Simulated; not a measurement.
Mg: phonon calculation (part 1 of 2)

The run: phonon calculation of Mg (Im-3m, 1 atom in the cell). Method and program: DFT, r2SCAN, plane waves, PAW, no spin polarisation.

The structure derives from an entry of the Crystallography Open Database. It belongs to a series of runs on one base structure; here: displacement of 0.002 Å, PAW files. Figures and captions count atoms from 1; the log counts them from 0 in places.

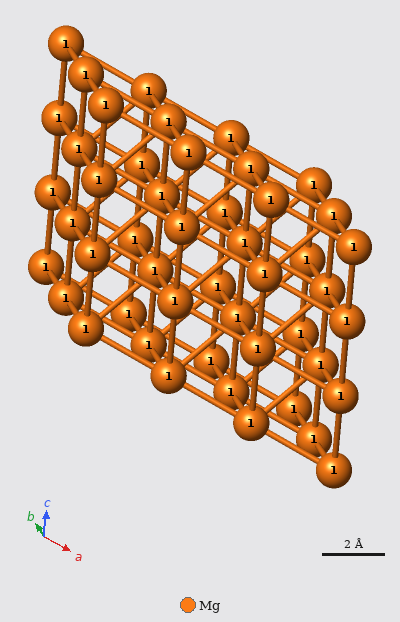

**Figure 1.** The structure (ball-and-stick view of the cell of the calculation, repeated 3 × 2 × 3, seen slightly off an axis; atoms are numbered from 1 in the order of the input). An atom can appear more than once, as a periodic image. Near neighbours in the periodic cell (some may lie outside the picture): Mg has 8 Mg at 3.08 Å.

### Input
```yaml
crystal:
  lattice:
    - [-1.77852485701, 1.77852485701, 1.77852485701]
    - [1.77852485701, -1.77852485701, 1.77852485701]
    - [1.77852485701, 1.77852485701, -1.77852485701]
  atoms:
    - { symbol: Mg, position: [0.0, 0.0, 0.0] }
kpoints:
  mp_grid: { grid: [24, 24, 24] }
scf:
  occupations: { method: fermi_dirac, width: 0.05 }
hamiltonian:
  xc: r2scan
  pseudopotentials: { kind: paw }
phonons:
  qmesh: [4, 4, 4]
  qpath:
    path:
      - [0.0, 0.0, 0.0]
      - [0.5, -0.5, 0.5]
      - [0.0, 0.0, 0.5]
      - [0.0, 0.0, 0.0]
      - [0.25, 0.25, 0.25]
      - [0.5, -0.5, 0.5]
      - [0.25, 0.25, 0.25]
      - [0.0, 0.0, 0.5]
    npoints: 6
  temperatures: { t_min: 0, t_max: 1000, t_step: 100 }
  amplitude: 0.002
```

Run on 2 threads of Intel Xeon (Sapphire Rapids), 32 GiB of memory available, shared host.

Command:
```bash
dft run input.yaml --threads 2 --pin off --max-ram 10240MiB --backend cpu --events-out ev --progress --plain --runs-dir out
```

### Output
```
Engine: dft, x86_64-unknown-linux-gnu
Pseudopotentials: kind: paw
Pseudopotential: Mg, paw, valence charge 10, recommended cutoff 500 eV (meta_gga), Mg.paw
Functional definition: r2SCAN
  parameter k0 = 0.174
  parameter k1 = 0.065
  parameter a1 = 4.9479
  exchange = r2scan_x(k0 = k0, k1 = k1, a1 = a1)
  correlation = r2scan_c
Crystal: 4 atoms, lattice volume = 90.012 Å³
Basis set: ecut = 500 eV, 2309 PW (Γ), FFT grids on a1, a2, a1+2a2+a3, exchange–correlation on 120×200×225 points (125 copies of the dense FFT grid, shifted against one another)
Bands: 27, of which v1, the nominal top of the filled ones, is band 20 counted from 1 (19 counted from 0)
Symmetry: 16 space group operations
k-points: 950 of 3456
Non-local potential: Mg, projectors of the file, l = 0: 3, l = 1: 2, l = 2: 1
PAW form: soft (Blöchl's): semilocal exchange-correlation on the pseudo side does not see the compensation charge
PAW frozen core: Mg, regenerated for the run's functional (the file was generated under x = pbe(κ = 0.804, μ = 0.2195149727645171), c = pbe(β = 0.06672455060314922))
PAW one-centre angular grid: Mg, 302 points (default); XC on 224 Gauss nodes
Initial density: handed on by an earlier stage of this run
Initial wavefunctions: those handed on with the density
Functional: x = r2scan, c = r2scan; τ floored in thin density (d = 2e-4 eV/Å³)
SCF iter   1: F=—  HF=-7705.525356 eV  |F-HF|=—  |Δ(HF+E_count)|=         —  Δρ=1.81e-7  dr2=1.02e-11  dr2_τ=3.24e-12  ethr=1.00e-12  ⟨swp⟩=4.8  Hψ=91839  notcnv=0
preconditioner: auto → Kerker (q_TF=auto, 2.383 Å⁻¹)  [metal: Δε(μ)=0.021 eV  Ē_g=6.868 eV  σ=0.050 eV  W_gap=0.10  n_scr=14 (ndim 8)  ℏωp=11.1 eV  f_vac=0.000  D(μ)=1.37/eV (n_scr^D=8)]
SCF iter   2: F=-7705.525356 eV  HF=-7705.525356 eV  |F-HF|=1.18e-11  |Δ(HF+E_count)|=  1.09e-11  Δρ=1.09e-7  dr2=4.87e-12  dr2_τ=1.01e-12  ethr=1.00e-12  ⟨swp⟩=3.0  Hψ=67649  notcnv=0
SCF 1 converged in 2 iterations: F = -7705.525356 eV  dr2 = 4.87e-12
  greatest PAW one-centre occupation: 1.000 electrons in one spin orbital (limit 2), on the Mg atom at site 3 (counted from 0), in its partial waves of l = 0
iter 1 solved again at ethr=1.00e-12 eV; its pass at ethr=3.10e-3 eV (dr2=4.88e-12 eV) is discarded
SCF iter   1: F=—  HF=-7705.525356 eV  |F-HF|=—  |Δ(HF+E_count)|=         —  Δρ=1.09e-7  dr2=4.87e-12  dr2_τ=1.01e-12  ethr=1.00e-12  ⟨swp⟩=1.0  Hψ=102186  notcnv=0
SCF iter   2: F=-7705.525356 eV  HF=-7705.525356 eV  |F-HF|=8.19e-12  |Δ(HF+E_count)|=  7.28e-12  Δρ=6.94e-8  dr2=2.39e-12  dr2_τ=3.67e-13  ethr=1.00e-12  ⟨swp⟩=3.1  Hψ=67694  notcnv=0
SCF 2 converged in 2 iterations: F = -7705.525356 eV  dr2 = 2.39e-12
Symmetry: 2 space group operations
k-points: 950 of 3456 (time reversal used)
iter 1 solved again at ethr=6.50e-9 eV; its pass at ethr=3.10e-3 eV (dr2=2.60e-6 eV) is discarded
SCF iter   1: F=—  HF=-7705.525352 eV  |F-HF|=—  |Δ(HF+E_count)|=         —  Δρ=2.30e-5  dr2=2.52e-6  dr2_τ=2.32e-8  ethr=6.50e-9  ⟨swp⟩=3.0  Hψ=127951  notcnv=0  defer=751
SCF iter   2: F=—  HF=-7705.525352 eV  |F-HF|=—  |Δ(HF+E_count)|=   1.67e-7  Δρ=1.60e-5  dr2=1.30e-6  dr2_τ=4.02e-9  ethr=6.29e-9  ⟨swp⟩=1.0  Hψ=24377  notcnv=0  defer=751
SCF iter   3: F=—  HF=-7705.525352 eV  |F-HF|=—  |Δ(HF+E_count)|=   3.16e-7  Δρ=1.59e-6  dr2=5.73e-9  dr2_τ=4.85e-10  ethr=3.25e-9  ⟨swp⟩=1.9  Hψ=26484  notcnv=0  defer=751
SCF iter   4: F=—  HF=-7705.525352 eV  |F-HF|=—  |Δ(HF+E_count)|=   6.00e-9  Δρ=8.45e-7  dr2=7.45e-10  dr2_τ=1.26e-11  ethr=1.43e-11  ⟨swp⟩=2.2  Hψ=39157  notcnv=0  defer=751
SCF iter   5: F=—  HF=-7705.525352 eV  |F-HF|=—  |Δ(HF+E_count)|=  9.00e-11  Δρ=1.79e-7  dr2=5.90e-11  dr2_τ=3.71e-12  ethr=1.86e-12  ⟨swp⟩=2.0  Hψ=28224  notcnv=0  defer=751
SCF iter   6: F=—  HF=-7705.525352 eV  |F-HF|=—  |Δ(HF+E_count)|=  7.28e-12  Δρ=6.41e-8  dr2=5.51e-12  dr2_τ=4.23e-14  ethr=1.00e-12  ⟨swp⟩=1.0  Hψ=24353  notcnv=0  defer=751
SCF iter   7: F=-7705.525352 eV  HF=-7705.525352 eV  |F-HF|=2.73e-12  |Δ(HF+E_count)|=  1.82e-12  Δρ=2.01e-8  dr2=3.54e-13  dr2_τ=4.63e-15  ethr=1.00e-12  ⟨swp⟩=5.0  Hψ=90159  notcnv=0
SCF 3 converged in 7 iterations: F = -7705.525352 eV  dr2 = 3.54e-13
  greatest PAW one-centre occupation: 1.000 electrons in one spin orbital (limit 2), on the Mg atom at site 1 (counted from 0), in its partial waves of l = 0
Symmetry: 1 space group operations
k-points: 1732 of 3456 (time reversal used)
iter 1 solved again at ethr=5.50e-9 eV; its pass at ethr=3.10e-3 eV (dr2=2.20e-6 eV) is discarded
SCF iter   1: F=—  HF=-7705.525352 eV  |F-HF|=—  |Δ(HF+E_count)|=         —  Δρ=2.30e-5  dr2=2.09e-6  dr2_τ=2.26e-8  ethr=5.50e-9  ⟨swp⟩=3.0  Hψ=233632  notcnv=0  defer=1387
SCF iter   2: F=—  HF=-7705.525352 eV  |F-HF|=—  |Δ(HF+E_count)|=   1.53e-7  Δρ=1.59e-5  dr2=1.06e-6  dr2_τ=3.87e-9  ethr=5.23e-9  ⟨swp⟩=1.0  Hψ=44447  notcnv=0  defer=1387
SCF iter   3: F=—  HF=-7705.525352 eV  |F-HF|=—  |Δ(HF+E_count)|=   2.81e-7  Δρ=1.39e-6  dr2=4.13e-9  dr2_τ=4.41e-10  ethr=2.66e-9  ⟨swp⟩=2.0  Hψ=49952  notcnv=0  defer=1387
SCF iter   4: F=—  HF=-7705.525352 eV  |F-HF|=—  |Δ(HF+E_count)|=   5.84e-9  Δρ=7.63e-7  dr2=5.27e-10  dr2_τ=1.17e-11  ethr=1.03e-11  ⟨swp⟩=2.0  Hψ=72538  notcnv=0  defer=1387
SCF iter   5: F=—  HF=-7705.525352 eV  |F-HF|=—  |Δ(HF+E_count)|=  1.25e-10  Δρ=1.61e-7  dr2=4.44e-11  dr2_τ=4.03e-12  ethr=1.32e-12  ⟨swp⟩=2.1  Hψ=53283  notcnv=0  defer=1387
SCF iter   6: F=—  HF=-7705.525352 eV  |F-HF|=—  |Δ(HF+E_count)|=  4.55e-12  Δρ=5.98e-8  dr2=5.68e-12  dr2_τ=5.95e-14  ethr=1.00e-12  ⟨swp⟩=5.0  Hψ=165594  notcnv=0
SCF iter   7: F=-7705.525352 eV  HF=-7705.525352 eV  |F-HF|=0.00e0  |Δ(HF+E_count)|=  5.46e-12  Δρ=1.89e-8  dr2=3.84e-13  dr2_τ=3.90e-15  ethr=1.00e-12  ⟨swp⟩=5.0  Hψ=155609  notcnv=0
SCF 4 converged in 7 iterations: F = -7705.525352 eV  dr2 = 3.84e-13
Basis set: ecut = 500 eV, 2319 PW (Γ), FFT grids on a1, a2, 2a1+2a2+a3, exchange–correlation on 120×120×375 points (125 copies of the dense FFT grid, shifted against one another)
Symmetry: 32 space group operations
k-points: 556 of 3456
SCF iter   1: F=—  HF=-7705.525356 eV  |F-HF|=—  |Δ(HF+E_count)|=         —  Δρ=1.81e-7  dr2=1.02e-11  dr2_τ=3.21e-12  ethr=1.00e-12  ⟨swp⟩=4.7  Hψ=53405  notcnv=0
preconditioner: auto → Kerker (q_TF=auto, 2.383 Å⁻¹)  [metal: Δε(μ)=0.021 eV  Ē_g=7.011 eV  σ=0.050 eV  W_gap=0.10  n_scr=18 (ndim 8)  ℏωp=11.1 eV  f_vac=0.000  D(μ)=1.37/eV (n_scr^D=4)]
SCF iter   2: F=-7705.525356 eV  HF=-7705.525356 eV  |F-HF|=1.36e-11  |Δ(HF+E_count)|=  2.27e-11  Δρ=1.09e-7  dr2=4.89e-12  dr2_τ=9.96e-13  ethr=1.00e-12  ⟨swp⟩=3.0  Hψ=39575  notcnv=0
SCF 5 converged in 2 iterations: F = -7705.525356 eV  dr2 = 4.89e-12
k-points: 914 of 3456 (time reversal used)
iter 1 solved again at ethr=1.26e-8 eV; its pass at ethr=3.10e-3 eV (dr2=5.03e-6 eV) is discarded
SCF iter   1: F=—  HF=-7705.525354 eV  |F-HF|=—  |Δ(HF+E_count)|=         —  Δρ=2.29e-5  dr2=5.07e-6  dr2_τ=1.66e-8  ethr=1.26e-8  ⟨swp⟩=3.2  Hψ=119508  notcnv=0  defer=692
SCF iter   2: F=—  HF=-7705.525354 eV  |F-HF|=—  |Δ(HF+E_count)|=   1.59e-7  Δρ=1.60e-5  dr2=2.64e-6  dr2_τ=3.85e-9  ethr=1.26e-8  ⟨swp⟩=1.0  Hψ=23409  notcnv=0  defer=692
SCF iter   3: F=—  HF=-7705.525353 eV  |F-HF|=—  |Δ(HF+E_count)|=   5.77e-7  Δρ=1.71e-6  dr2=7.12e-9  dr2_τ=3.69e-10  ethr=6.61e-9  ⟨swp⟩=1.4  Hψ=23985  notcnv=0  defer=692
SCF iter   4: F=—  HF=-7705.525353 eV  |F-HF|=—  |Δ(HF+E_count)|=   5.83e-9  Δρ=8.53e-7  dr2=8.45e-10  dr2_τ=1.30e-11  ethr=1.78e-11  ⟨swp⟩=2.4  Hψ=37788  notcnv=0  defer=692
SCF iter   5: F=—  HF=-7705.525353 eV  |F-HF|=—  |Δ(HF+E_count)|=  2.36e-11  Δρ=1.82e-7  dr2=8.14e-11  dr2_τ=3.26e-12  ethr=2.11e-12  ⟨swp⟩=2.0  Hψ=27246  notcnv=0  defer=692
SCF iter   6: F=—  HF=-7705.525353 eV  |F-HF|=—  |Δ(HF+E_count)|=  9.09e-13  Δρ=5.86e-8  dr2=5.80e-12  dr2_τ=2.93e-14  ethr=1.00e-12  ⟨swp⟩=1.0  Hψ=23409  notcnv=0  defer=692
SCF iter   7: F=-7705.525353 eV  HF=-7705.525353 eV  |F-HF|=0.00e0  |Δ(HF+E_count)|=  9.09e-13  Δρ=1.71e-8  dr2=3.35e-13  dr2_τ=2.82e-15  ethr=1.00e-12  ⟨swp⟩=5.0  Hψ=85624  notcnv=0
SCF 6 converged in 7 iterations: F = -7705.525353 eV  dr2 = 3.35e-13
Symmetry: 4 space group operations
k-points: 556 of 3456 (time reversal used)
iter 1 solved again at ethr=1.31e-9 eV; its pass at ethr=3.10e-3 eV (dr2=5.26e-7 eV) is discarded
SCF iter   1: F=—  HF=-7705.525353 eV  |F-HF|=—  |Δ(HF+E_count)|=         —  Δρ=7.17e-6  dr2=4.75e-8  dr2_τ=9.40e-9  ethr=1.31e-9  ⟨swp⟩=3.0  Hψ=74939  notcnv=0  defer=392
SCF iter   2: F=—  HF=-7705.525353 eV  |F-HF|=—  |Δ(HF+E_count)|=   5.68e-8  Δρ=4.10e-6  dr2=1.41e-8  dr2_τ=7.28e-10  ethr=1.19e-10  ⟨swp⟩=2.6  Hψ=24164  notcnv=0  defer=392
SCF iter   3: F=—  HF=-7705.525353 eV  |F-HF|=—  |Δ(HF+E_count)|=   9.29e-9  Δρ=1.23e-6  dr2=1.84e-9  dr2_τ=7.28e-12  ethr=3.51e-11  ⟨swp⟩=2.0  Hψ=16500  notcnv=0  defer=392
SCF iter   4: F=—  HF=-7705.525353 eV  |F-HF|=—  |Δ(HF+E_count)|=  7.29e-10  Δρ=5.28e-7  dr2=3.78e-10  dr2_τ=3.05e-12  ethr=4.59e-12  ⟨swp⟩=2.8  Hψ=22909  notcnv=0  defer=392
SCF iter   5: F=—  HF=-7705.525353 eV  |F-HF|=—  |Δ(HF+E_count)|=  6.00e-11  Δρ=1.87e-7  dr2=5.54e-11  dr2_τ=5.79e-13  ethr=1.00e-12  ⟨swp⟩=1.9  Hψ=21930  notcnv=0  defer=392
SCF iter   6: F=—  HF=-7705.525353 eV  |F-HF|=—  |Δ(HF+E_count)|=  4.55e-12  Δρ=8.13e-8  dr2=1.09e-11  dr2_τ=8.10e-14  ethr=1.00e-12  ⟨swp⟩=1.0  Hψ=14237  notcnv=0  defer=392
SCF iter   7: F=-7705.525353 eV  HF=-7705.525353 eV  |F-HF|=1.82e-12  |Δ(HF+E_count)|=  1.82e-12  Δρ=1.14e-8  dr2=1.61e-13  dr2_τ=3.97e-15  ethr=1.00e-12  ⟨swp⟩=4.9  Hψ=52395  notcnv=0
SCF 7 converged in 7 iterations: F = -7705.525353 eV  dr2 = 1.61e-13
  greatest PAW one-centre occupation: 1.000 electrons in one spin orbital (limit 2), on the Mg atom at site 2 (counted from 0), in its partial waves of l = 0
Basis set: ecut = 500 eV, 2301 PW (Γ), FFT grids on a1+a2−2a3, a2, a3, exchange–correlation on 200×135×225 points (125 copies of the dense FFT grid, shifted against one another)
k-points: 520 of 3456
SCF iter   1: F=—  HF=-7705.525356 eV  |F-HF|=—  |Δ(HF+E_count)|=         —  Δρ=1.81e-7  dr2=1.02e-11  dr2_τ=3.20e-12  ethr=1.00e-12  ⟨swp⟩=4.9  Hψ=50464  notcnv=0
preconditioner: auto → Kerker (q_TF=auto, 2.383 Å⁻¹)  [metal: Δε(μ)=0.021 eV  Ē_g=6.801 eV  σ=0.050 eV  W_gap=0.10  n_scr=18 (ndim 8)  ℏωp=11.1 eV  f_vac=0.000  D(μ)=1.37/eV (n_scr^D=6)]
SCF iter   2: F=-7705.525356 eV  HF=-7705.525356 eV  |F-HF|=9.09e-12  |Δ(HF+E_count)|=  2.46e-11  Δρ=1.09e-7  dr2=4.89e-12  dr2_τ=1.00e-12  ethr=1.00e-12  ⟨swp⟩=3.0  Hψ=37022  notcnv=0
SCF 8 converged in 2 iterations: F = -7705.525356 eV  dr2 = 4.89e-12
k-points: 520 of 3456 (time reversal used)
iter 1 solved again at ethr=1.83e-9 eV; its pass at ethr=3.10e-3 eV (dr2=7.33e-7 eV) is discarded
SCF iter   1: F=—  HF=-7705.525350 eV  |F-HF|=—  |Δ(HF+E_count)|=         —  Δρ=1.56e-5  dr2=4.15e-7  dr2_τ=2.44e-8  ethr=1.83e-9  ⟨swp⟩=3.0  Hψ=70385  notcnv=0  defer=323
SCF iter   2: F=—  HF=-7705.525350 eV  |F-HF|=—  |Δ(HF+E_count)|=   6.17e-8  Δρ=9.64e-6  dr2=1.63e-7  dr2_τ=2.49e-9  ethr=1.04e-9  ⟨swp⟩=2.0  Hψ=15399  notcnv=0  defer=323
SCF iter   3: F=—  HF=-7705.525350 eV  |F-HF|=—  |Δ(HF+E_count)|=   1.79e-8  Δρ=2.36e-6  dr2=1.11e-8  dr2_τ=1.07e-10  ethr=4.08e-10  ⟨swp⟩=2.0  Hψ=15429  notcnv=0  defer=323
SCF iter   4: F=—  HF=-7705.525350 eV  |F-HF|=—  |Δ(HF+E_count)|=  1.85e-10  Δρ=8.26e-7  dr2=7.83e-10  dr2_τ=1.03e-11  ethr=2.78e-11  ⟨swp⟩=2.9  Hψ=21451  notcnv=0  defer=323
SCF iter   5: F=—  HF=-7705.525350 eV  |F-HF|=—  |Δ(HF+E_count)|=  1.32e-10  Δρ=1.63e-7  dr2=4.95e-11  dr2_τ=1.76e-12  ethr=1.96e-12  ⟨swp⟩=2.4  Hψ=18171  notcnv=0  defer=323
SCF iter   6: F=—  HF=-7705.525350 eV  |F-HF|=—  |Δ(HF+E_count)|=  4.55e-12  Δρ=7.92e-8  dr2=1.15e-11  dr2_τ=6.21e-14  ethr=1.00e-12  ⟨swp⟩=1.0  Hψ=13372  notcnv=0  defer=323
SCF iter   7: F=-7705.525350 eV  HF=-7705.525350 eV  |F-HF|=1.82e-12  |Δ(HF+E_count)|=  9.09e-13  Δρ=2.42e-8  dr2=7.31e-13  dr2_τ=6.52e-15  ethr=1.00e-12  ⟨swp⟩=5.0  Hψ=48446  notcnv=0
SCF 9 converged in 7 iterations: F = -7705.525350 eV  dr2 = 7.31e-13
  greatest PAW one-centre occupation: 1.000 electrons in one spin orbital (limit 2), on the Mg atom at site 0 (counted from 0), in its partial waves of l = 0
iter 1 solved again at ethr=6.63e-9 eV; its pass at ethr=3.10e-3 eV (dr2=2.65e-6 eV) is discarded
```

The r2SCAN phonon run behind this took 14 min of wall time on 2 threads of Intel Xeon Platinum 8488C (Sapphire Rapids). The machine was shared with other jobs. The program was a development build.
